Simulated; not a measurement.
**Run report: W12F, geometry relaxation (part 1 of 2)**

W12F (slab, 13 atoms in the cell), computed with DFT PBE, scalar-relativistic, plane waves, PAW, PAW set soft_1, no spin polarisation.

The structure derives from an entry of the Crystallography Open Database. The input holds or restrains some coordinates. Forces given for the steps count only the free coordinates.

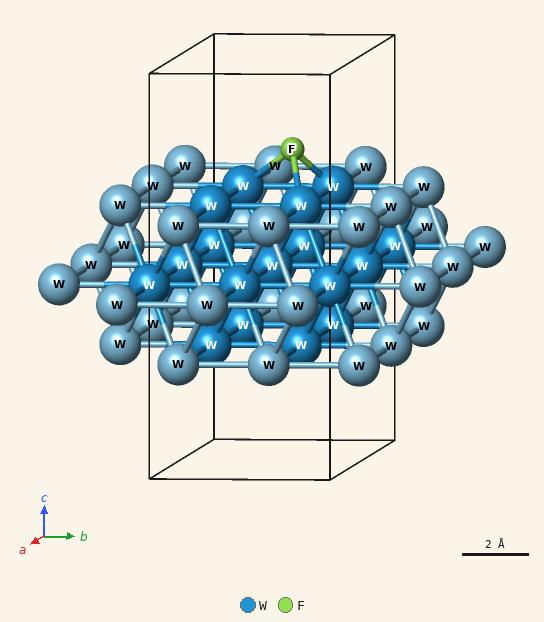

Figure 1. The structure as given in the input (ball-and-stick view of the cell of the calculation, with the vacuum cut short, seen slightly off an axis; neighbours outside the cell are drawn fainter). An atom can appear more than once, as a periodic image.

## Input file
```yaml
crystal:
  lattice:
    - [5.5143287168, 0.0, 0.0]
    - [-1.8381095723, 5.1989589724, 0.0]
    - [0.0, 0.0, 19.856216094]
  atoms:
    - { symbol: W, position: [0.25, 0.25, 0.2014482508] }
    - { symbol: W, position: [0.25, 0.75, 0.2014482508] }
    - { symbol: W, position: [0.75, 0.25, 0.2014482508] }
    - { symbol: W, position: [0.75, 0.75, 0.2014482508] }
    - { symbol: W, position: [0.0, 0.0, 0.3111437106] }
    - { symbol: W, position: [0.0, 0.5, 0.3111437106] }
    - { symbol: W, position: [0.5, 0.0, 0.3111437106] }
    - { symbol: W, position: [0.5, 0.5, 0.3111437106] }
    - { symbol: W, position: [0.25, 0.25, 0.4208362789] }
    - { symbol: W, position: [0.25, 0.75, 0.4208362789] }
    - { symbol: W, position: [0.75, 0.25, 0.4208362789] }
    - { symbol: W, position: [0.75, 0.75, 0.4208362789] }
    - { symbol: F, position: [0.4166666667, 0.5833333333, 0.4901194697] }
basis:
  ecutwfc: 420
kpoints:
  mp_grid: { grid: [5, 5, 1] }
hamiltonian:
  xc: pbe
  pseudopotentials: { kind: paw, paw: { folder: soft_1 } }
scf:
  occupations: { method: gaussian, width: 0.1 }
output:
  forces: true
  eigenvalues: true
relax:
  adjacent_minimum: "off"
  f_tol: 0.025
  max_steps: 16
  constraints:
    - { sites: [0, 1, 2, 3, 4, 5, 6, 7, 8, 9, 10, 11] }
    - { sites: [12], fix: xy }
efield:
  axis: 3
  dipole_correction: true
  ramp_width: 0.04
```

Command:
```bash
dft run input.yaml --threads 4 --pin off --max-ram 12288MiB --backend cpu --events-out ev --progress --plain --runs-dir out
```

## What the program printed
```
Engine: dft, x86_64-unknown-linux-gnu
Pseudopotentials: kind: paw
Pseudopotential: W, paw, valence charge 14, recommended cutoff 420 eV (normal), [file]
Pseudopotential: F, paw, valence charge 7, recommended cutoff 420 eV (normal), [file]
Functional definition: PBE
  parameter kappa = 0.804
  parameter beta = 0.06672455060314922
  exchange = pbe_x(kappa = kappa, mu = beta*pi^2/3)
  correlation = pbe_c(beta = beta)
Crystal: 13 atoms, lattice volume = 569.253 Å³
Basis set: ecut = 420 eV, 11115 PW (Γ), exchange–correlation on 80×80×270 points (8 copies of the dense FFT grid, shifted against one another)
Bands: 105, of which v1, the nominal top of the filled ones, is band 88 counted from 1 (87 counted from 0)
Symmetry: 2 space group operations
Space group: Cm (ITA 8), of the structure as read, at distance tolerance 8.3e-5 Å
k-points: 9 of 25 (time reversal used)
Non-local potential: W, projectors of the file, l = 0: 3, l = 1: 2, l = 2: 2, l = 3: 1
Non-local potential: F, projectors of the file, l = 0: 2, l = 1: 2, l = 2: 1
PAW form: soft (Blöchl's): semilocal exchange-correlation on the pseudo side does not see the compensation charge
PAW one-centre angular grid: W, 590 points (default); XC on 64 Gauss nodes
PAW one-centre angular grid: F, 110 points (default); XC on 64 Gauss nodes
Initial density: superposition of atomic densities (neutral atoms: chi_scale 0, normalization atom)
Initial wavefunctions: pseudopotential atomic-orbital guess
Functional: x = pbe(κ = 0.804, μ = 0.2195149727645171), c = pbe(β = 0.06672455060314922)
SCF iter   1: F=—  HF=-125434.060439 eV  |F-HF|=—  |Δ(HF+E_count)|=         —  Δρ=4.31e-2  dr2=3.66e1  ethr=3.10e-3  p=0.000 e·Å  D=1.20e-7 V/Å  ΔV_dip=-0.00 eV  dr2_dipole=5.94e-1  V_vac-E_F(+/−)=6.89/6.89 eV  ⟨swp⟩=9.6  Hψ=4643  notcnv=0
efield: sawtooth ramp at fractional position 0.8258 (placed from the atoms, in the widest stretch of the axis that holds none; the zero of the levels goes with the place), width 0.0400; the density the first Hamiltonian is built on has a dipole p = 0.000 e·Å; the dipole correction subtracts the counter field D = 1.20e-7 V/Å, which shifts the + side's vacuum level by -0.00 eV against the − side's; the planar-averaged density in the ramp window peaks in size at 2.6e-7 e/Å³
preconditioner: auto → LDOS  [metal: Δε(μ)=0.014 eV  Ē_g=5.151 eV  σ=0.100 eV  W_gap=0.08  n_scr=94 (ndim 8)  ℏωp=13.7 eV  f_vac=0.558  D(μ)=11.77/eV (n_scr^D=66)  β→1.0]
SCF iter   2: F=—  HF=-125429.548261 eV  |F-HF|=—  |Δ(HF+E_count)|=    4.51e0  Δρ=2.69e-2  dr2=8.84e0  ethr=3.10e-3  p=0.071 e·Å  D=2.27e-2 V/Å  ΔV_dip=-0.45 eV  dr2_dipole=2.62e-1  V_vac-E_F(+/−)=4.59/5.04 eV  ⟨swp⟩=4.0  Hψ=2439  notcnv=0  defer=78
SCF iter   3: F=—  HF=-125428.189434 eV  |F-HF|=—  |Δ(HF+E_count)|=    1.36e0  Δρ=6.21e-3  dr2=8.06e-1  ethr=3.10e-3  p=0.055 e·Å  D=1.75e-2 V/Å  ΔV_dip=-0.35 eV  dr2_dipole=9.38e-3  V_vac-E_F(+/−)=5.03/5.37 eV  ⟨swp⟩=3.0  Hψ=1845  notcnv=0  defer=69
SCF iter   4: F=—  HF=-125428.069549 eV  |F-HF|=—  |Δ(HF+E_count)|=   1.20e-1  Δρ=1.64e-3  dr2=3.34e-2  ethr=4.61e-4  p=0.053 e·Å  D=1.68e-2 V/Å  ΔV_dip=-0.33 eV  dr2_dipole=5.91e-4  V_vac-E_F(+/−)=4.72/5.05 eV  ⟨swp⟩=3.6  Hψ=1902  notcnv=0  defer=69
SCF iter   5: F=—  HF=-125428.067560 eV  |F-HF|=—  |Δ(HF+E_count)|=   1.99e-3  Δρ=6.52e-4  dr2=5.58e-3  ethr=1.91e-5  p=0.057 e·Å  D=1.80e-2 V/Å  ΔV_dip=-0.36 eV  dr2_dipole=9.12e-5  V_vac-E_F(+/−)=4.59/4.94 eV  ⟨swp⟩=2.4  Hψ=1644  notcnv=0  defer=69
SCF iter   6: F=—  HF=-125428.067744 eV  |F-HF|=—  |Δ(HF+E_count)|=   1.83e-4  Δρ=2.36e-4  dr2=6.50e-4  ethr=3.19e-6  p=0.054 e·Å  D=1.72e-2 V/Å  ΔV_dip=-0.34 eV  dr2_dipole=4.98e-6  V_vac-E_F(+/−)=4.56/4.90 eV  ⟨swp⟩=2.7  Hψ=1718  notcnv=0  defer=69
SCF iter   7: F=—  HF=-125428.067838 eV  |F-HF|=—  |Δ(HF+E_count)|=   9.44e-5  Δρ=6.73e-5  dr2=4.33e-5  ethr=3.71e-7  p=0.053 e·Å  D=1.69e-2 V/Å  ΔV_dip=-0.34 eV  dr2_dipole=3.63e-6  V_vac-E_F(+/−)=4.54/4.88 eV  ⟨swp⟩=2.7  Hψ=1415  notcnv=0  defer=69
SCF iter   8: F=-125428.067867 eV  HF=-125428.067867 eV  |F-HF|=1.83e-7  |Δ(HF+E_count)|=   2.89e-5  Δρ=2.35e-5  dr2=4.78e-6  ethr=8.93e-9  p=0.052 e·Å  D=1.66e-2 V/Å  ΔV_dip=-0.33 eV  dr2_dipole=1.82e-9  V_vac-E_F(+/−)=4.54/4.87 eV  ⟨swp⟩=17.6  Hψ=5205  notcnv=0
SCF 1 converged in 8 iterations: F = -125428.067867 eV  dr2 = 4.78e-6
  greatest PAW one-centre occupation: 0.999 electrons in one spin orbital (limit 2), on the W atom at site 4 (counted from 0), in its partial waves of l = 0
relax step   1: F+E_penalty+E_count = -125428.06786705 eV  Δ(F+E_penalty+E_count) = +0.000e0 eV  max|allowed force component| = 1.627e0 eV/Å  Δτ_max = 0.0000 Å  (8 SCF iters, dr2 threshold 1.56e-5 eV, accepted)
Initial density: handed on by an earlier stage of this run
Initial wavefunctions: those handed on with the density
iter 1 solved again at ethr=6.53e-5 eV; its pass at ethr=3.10e-3 eV (dr2=1.14e-1 eV) is discarded
SCF iter   1: F=—  HF=-125428.190664 eV  |F-HF|=—  |Δ(HF+E_count)|=         —  Δρ=2.93e-3  dr2=1.19e-1  ethr=6.53e-5  p=0.052 e·Å  D=1.66e-2 V/Å  ΔV_dip=-0.33 eV  dr2_dipole=4.59e-2  V_vac-E_F(+/−)=4.56/4.89 eV  ⟨swp⟩=2.0  Hψ=3032  notcnv=0  defer=64
efield: sawtooth ramp at fractional position 0.8258 (handed on by an earlier solve), width 0.0400; the density the first Hamiltonian is built on has a dipole p = 0.052 e·Å; the dipole correction subtracts the counter field D = 1.66e-2 V/Å, which shifts the + side's vacuum level by -0.33 eV against the − side's; the planar-averaged density in the ramp window peaks in size at 1.8e-6 e/Å³
preconditioner: auto → LDOS  [metal: Δε(μ)=0.004 eV  Ē_g=4.752 eV  σ=0.100 eV  W_gap=0.02  n_scr=94 (ndim 8)  ℏωp=13.7 eV  f_vac=0.567  D(μ)=12.25/eV (n_scr^D=68)  β→1.0]
SCF iter   2: F=—  HF=-125428.177407 eV  |F-HF|=—  |Δ(HF+E_count)|=   1.33e-2  Δρ=1.39e-3  dr2=7.09e-3  ethr=6.53e-5  p=0.022 e·Å  D=6.89e-3 V/Å  ΔV_dip=-0.14 eV  dr2_dipole=3.59e-4  V_vac-E_F(+/−)=4.74/4.87 eV  ⟨swp⟩=2.0  Hψ=1241  notcnv=0  defer=64
SCF iter   3: F=—  HF=-125428.176500 eV  |F-HF|=—  |Δ(HF+E_count)|=   9.08e-4  Δρ=3.65e-4  dr2=1.18e-3  ethr=4.05e-6  p=0.029 e·Å  D=9.28e-3 V/Å  ΔV_dip=-0.18 eV  dr2_dipole=7.00e-5  V_vac-E_F(+/−)=4.69/4.88 eV  ⟨swp⟩=3.0  Hψ=1723  notcnv=0  defer=63
SCF iter   4: F=—  HF=-125428.176454 eV  |F-HF|=—  |Δ(HF+E_count)|=   4.53e-5  Δρ=1.17e-4  dr2=1.12e-4  ethr=6.75e-7  p=0.027 e·Å  D=8.70e-3 V/Å  ΔV_dip=-0.17 eV  dr2_dipole=5.75e-7  V_vac-E_F(+/−)=4.71/4.88 eV  ⟨swp⟩=2.8  Hψ=1742  notcnv=0  defer=63
SCF iter   5: F=-125428.176484 eV  HF=-125428.176473 eV  |F-HF|=1.13e-5  |Δ(HF+E_count)|=   1.86e-5  Δρ=2.83e-5  dr2=6.29e-6  ethr=5.71e-8  p=0.027 e·Å  D=8.63e-3 V/Å  ΔV_dip=-0.17 eV  dr2_dipole=5.44e-7  V_vac-E_F(+/−)=4.71/4.88 eV  ⟨swp⟩=13.1  Hψ=4899  notcnv=0
SCF 2 converged in 5 iterations: F = -125428.176484 eV  dr2 = 6.29e-6
relax step   2: F+E_penalty+E_count = -125428.17648431 eV  Δ(F+E_penalty+E_count) = -1.086e-1 eV  max|allowed force component| = 4.858e-1 eV/Å  Δτ_max = 0.1053 Å  (5 SCF iters, dr2 threshold 1.00e-4 eV, accepted)
SCF iter   1: F=—  HF=-125428.192718 eV  |F-HF|=—  |Δ(HF+E_count)|=         —  Δρ=1.40e-3  dr2=2.92e-2  ethr=1.52e-4  p=0.027 e·Å  D=8.63e-3 V/Å  ΔV_dip=-0.17 eV  dr2_dipole=1.14e-2  V_vac-E_F(+/−)=4.72/4.89 eV  ⟨swp⟩=2.2  Hψ=1602  notcnv=0  defer=37
efield: sawtooth ramp at fractional position 0.8258 (handed on by an earlier solve), width 0.0400; the density the first Hamiltonian is built on has a dipole p = 0.027 e·Å; the dipole correction subtracts the counter field D = 8.63e-3 V/Å, which shifts the + side's vacuum level by -0.17 eV against the − side's; the planar-averaged density in the ramp window peaks in size at 1.8e-6 e/Å³
preconditioner: auto → LDOS  [metal: Δε(μ)=0.005 eV  Ē_g=4.719 eV  σ=0.100 eV  W_gap=0.03  n_scr=94 (ndim 8)  ℏωp=13.7 eV  f_vac=0.567  D(μ)=12.27/eV (n_scr^D=68)  β→1.0]
SCF iter   2: F=—  HF=-125428.189200 eV  |F-HF|=—  |Δ(HF+E_count)|=   3.52e-3  Δρ=6.63e-4  dr2=1.62e-3  ethr=1.67e-5  p=0.012 e·Å  D=3.70e-3 V/Å  ΔV_dip=-0.07 eV  dr2_dipole=4.45e-5  V_vac-E_F(+/−)=4.81/4.88 eV  ⟨swp⟩=2.9  Hψ=1467  notcnv=0  defer=39
SCF iter   3: F=—  HF=-125428.189339 eV  |F-HF|=—  |Δ(HF+E_count)|=   1.39e-4  Δρ=2.04e-4  dr2=3.26e-4  ethr=9.25e-7  p=0.015 e·Å  D=4.84e-3 V/Å  ΔV_dip=-0.10 eV  dr2_dipole=1.43e-5  V_vac-E_F(+/−)=4.79/4.88 eV  ⟨swp⟩=3.0  Hψ=1851  notcnv=0  defer=39
SCF iter   4: F=—  HF=-125428.189340 eV  |F-HF|=—  |Δ(HF+E_count)|=   1.84e-6  Δρ=5.52e-5  dr2=1.93e-5  ethr=1.86e-7  p=0.014 e·Å  D=4.45e-3 V/Å  ΔV_dip=-0.09 eV  dr2_dipole=6.58e-8  V_vac-E_F(+/−)=4.80/4.88 eV  ⟨swp⟩=2.1  Hψ=1535  notcnv=0  defer=39
SCF iter   5: F=-125428.189358 eV  HF=-125428.189355 eV  |F-HF|=3.00e-6  |Δ(HF+E_count)|=   1.48e-5  Δρ=1.51e-5  dr2=2.77e-6  ethr=8.43e-9  p=0.014 e·Å  D=4.36e-3 V/Å  ΔV_dip=-0.09 eV  dr2_dipole=1.91e-7  V_vac-E_F(+/−)=4.80/4.88 eV  ⟨swp⟩=14.9  Hψ=4645  notcnv=0
SCF 3 converged in 5 iterations: F = -125428.189358 eV  dr2 = 2.77e-6
relax step   3: F+E_penalty+E_count = -125428.18935815 eV  Δ(F+E_penalty+E_count) = -1.287e-2 eV  max|allowed force component| = 4.255e-2 eV/Å  Δτ_max = 0.0498 Å  (5 SCF iters, dr2 threshold 1.47e-5 eV, accepted)
SCF iter   1: F=—  HF=-125428.189261 eV  |F-HF|=—  |Δ(HF+E_count)|=         —  Δρ=1.45e-4  dr2=3.04e-4  ethr=1.74e-6  p=0.014 e·Å  D=4.36e-3 V/Å  ΔV_dip=-0.09 eV  dr2_dipole=1.15e-4  V_vac-E_F(+/−)=4.80/4.89 eV  ⟨swp⟩=2.0  Hψ=1439  notcnv=0
efield: sawtooth ramp at fractional position 0.8258 (handed on by an earlier solve), width 0.0400; the density the first Hamiltonian is built on has a dipole p = 0.014 e·Å; the dipole correction subtracts the counter field D = 4.36e-3 V/Å, which shifts the + side's vacuum level by -0.09 eV against the − side's; the planar-averaged density in the ramp window peaks in size at 1.8e-6 e/Å³
preconditioner: auto → LDOS  [metal: Δε(μ)=0.010 eV  Ē_g=4.710 eV  σ=0.100 eV  W_gap=0.05  n_scr=94 (ndim 8)  ℏωp=13.7 eV  f_vac=0.567  D(μ)=12.10/eV (n_scr^D=66)  β→1.0]
SCF iter   2: F=—  HF=-125428.189209 eV  |F-HF|=—  |Δ(HF+E_count)|=   5.26e-5  Δρ=7.19e-5  dr2=2.25e-5  ethr=1.74e-7  p=0.012 e·Å  D=3.83e-3 V/Å  ΔV_dip=-0.08 eV  dr2_dipole=9.94e-7  V_vac-E_F(+/−)=4.81/4.88 eV  ⟨swp⟩=3.0  Hψ=1459  notcnv=0
SCF iter   3: F=—  HF=-125428.189463 eV  |F-HF|=—  |Δ(HF+E_count)|=   2.54e-4  Δρ=2.45e-5  dr2=6.33e-6  ethr=1.28e-8  p=0.012 e·Å  D=3.95e-3 V/Å  ΔV_dip=-0.08 eV  dr2_dipole=1.22e-7  V_vac-E_F(+/−)=4.81/4.88 eV  ⟨swp⟩=3.0  Hψ=1913  notcnv=0
SCF iter   4: F=—  HF=-125428.189464 eV  |F-HF|=—  |Δ(HF+E_count)|=   1.56e-6  Δρ=6.60e-6  dr2=2.30e-7  ethr=3.62e-9  p=0.012 e·Å  D=3.92e-3 V/Å  ΔV_dip=-0.08 eV  dr2_dipole=6.37e-10  V_vac-E_F(+/−)=4.81/4.88 eV  ⟨swp⟩=2.0  Hψ=1560  notcnv=0
SCF iter   5: F=-125428.189465 eV  HF=-125428.189465 eV  |F-HF|=1.75e-7  |Δ(HF+E_count)|=   1.01e-6  Δρ=1.85e-6  dr2=3.81e-8  ethr=5.71e-11  p=0.012 e·Å  D=3.90e-3 V/Å  ΔV_dip=-0.08 eV  dr2_dipole=3.65e-9  V_vac-E_F(+/−)=4.81/4.88 eV  ⟨swp⟩=11.2  Hψ=4213  notcnv=0
SCF 4 converged in 5 iterations: F = -125428.189465 eV  dr2 = 3.81e-8
relax step   4: F+E_penalty+E_count = -125428.18946527 eV  Δ(F+E_penalty+E_count) = -1.071e-4 eV  max|allowed force component| = 2.312e-4 eV/Å  Δτ_max = 0.0051 Å  (5 SCF iters, accepted)
```

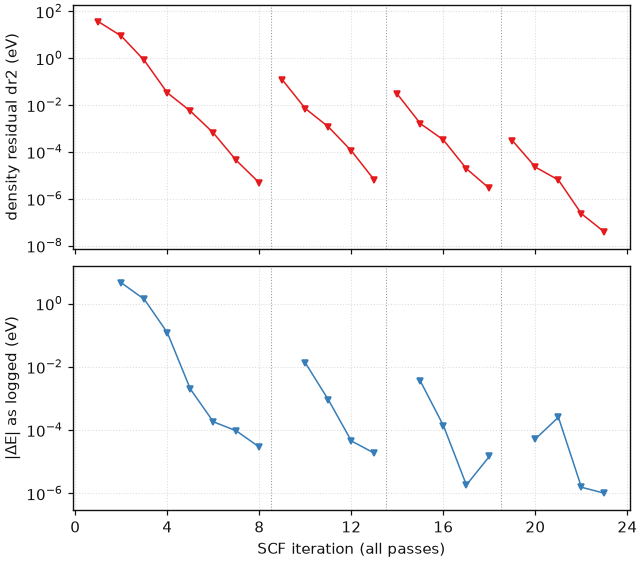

Figure 2. Convergence of the self-consistent field: density residual dr2 and size of the energy change against the SCF iteration. The dotted lines part the SCF passes of the relaxation: geometry steps, rejected trials and re-solves on a re-selected basis. The passes take 8, 5, 5 and 5 iterations.

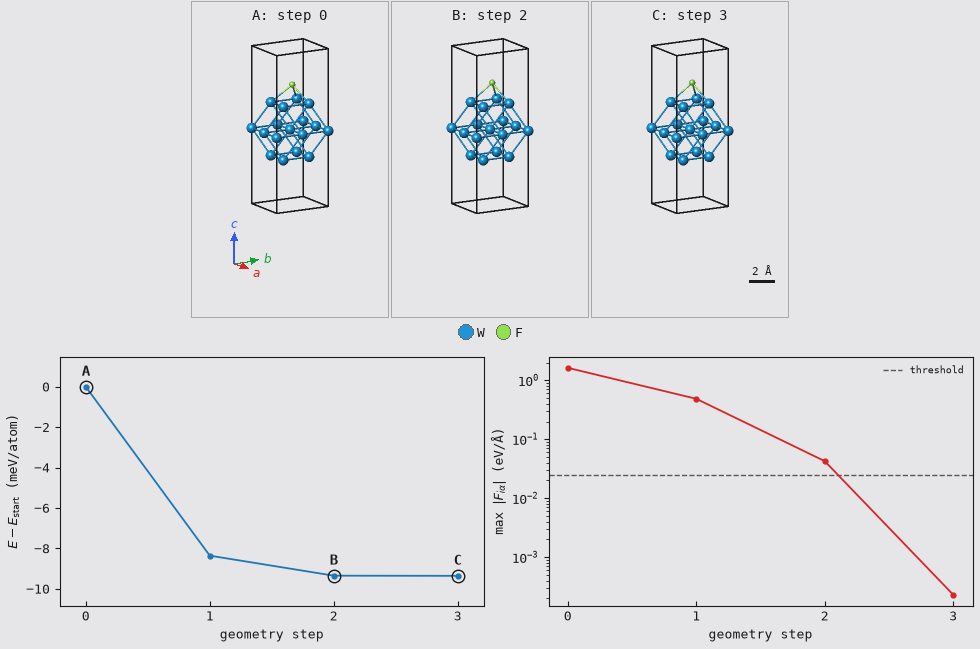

Figure 3. Frames of the restrained relaxation (ball-and-stick view of the cell of the calculation, with the vacuum cut short, seen slightly off an axis) above the curves, on which the letters mark them (the first geometry is step 0 here and step 1 in the log).

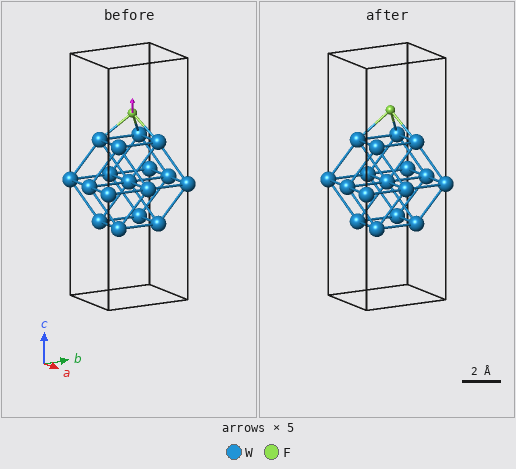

Figure 4. Before (left) and after (right) the restrained relaxation, at one scale (ball-and-stick view of the cell of the calculation, with the vacuum cut short, seen slightly off an axis). The pink arrows give the displacements, magnified 5 times. F13 moves most: 0.16 Å. W stays in place. The lattice vectors keep their values. Among the contacts that change: W10–F13 2.036 → 2.147 Å, W12–F13 2.234 → 2.336 Å. Among the angles that change: W9–F13–W12 90.9° → 85.9°, W9–F13–W10 80.3° → 75.8°. Over 3 geometry steps the energy falls by 9.4 meV per atom. Largest force component: 1.6 eV/Å at the start, 0.00023 eV/Å at the end. (Atoms are counted from 1 in the order of the input.)

Time and hardware: the PBE relaxation behind this (13 atoms in its input) took 25 s of wall time on 4 threads of Intel Xeon 6975P-C (Granite Rapids), with a peak memory of 1.6 GiB. The host was shared with other jobs. The program was a development build.
